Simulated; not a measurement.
# Band structures of WO₂, WS₂ and WTe₂

WO₂, WS₂ and WTe₂ in single layers of one structure, each calculated with the PBE functional. They differ in one element alone, O, S and Te, which stand in one column of the periodic table. Each panel has its zero at its own valence-band top.

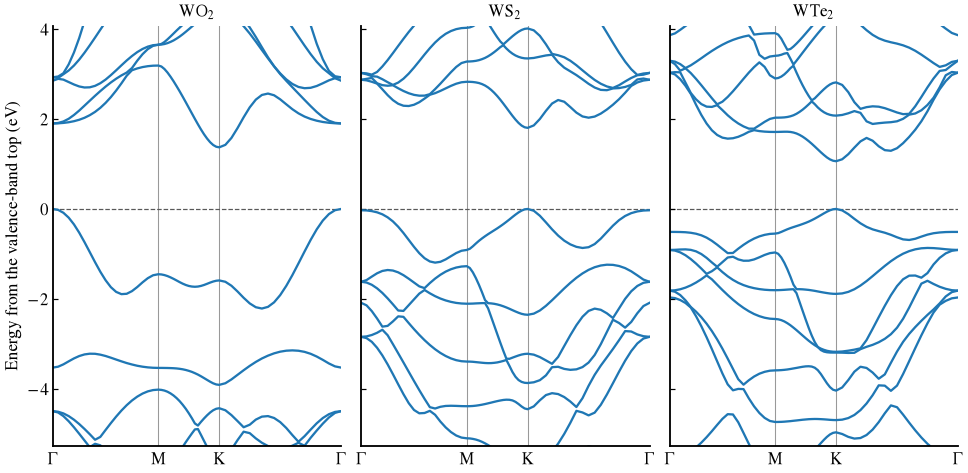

| compound | a (Å) | gap on the path (eV) | kind | valence top | conduction bottom |
| --- | --- | --- | --- | --- | --- |
| WO₂ | 2.83 | 1.37 | indirect | Γ | K |
| WS₂ | 3.19 | 1.80 | direct | K | K |
| WTe₂ | 3.56 | 1.06 | direct | K | K |

The gap doesn't follow the column: WO₂ has 1.37 eV, WS₂ has 1.80 eV and WTe₂ has 1.06 eV. WO₂ is indirect, WS₂ is direct and WTe₂ is direct. Spin–orbit coupling is left out, which matters most for the heaviest of them.

What the underlying runs cost (SCF and bands, PBE, 3 atoms, cutoff 420 eV), on shared hosts:

| formula | k-mesh | hardware | wall time |
| --- | --- | --- | --- |
| WO2 | 11×11×1 | 4 threads of Intel Xeon Platinum 8375C at 2.90GHz (Ice Lake) | 3.6 s |
| WS2 | 10×10×1 | 4 threads of AMD EPYC 9R45 (Zen 5) | 1 s |
| Te2W | 15×15×1 | 4 threads of Arm Neoverse V2 | 6.9 s |
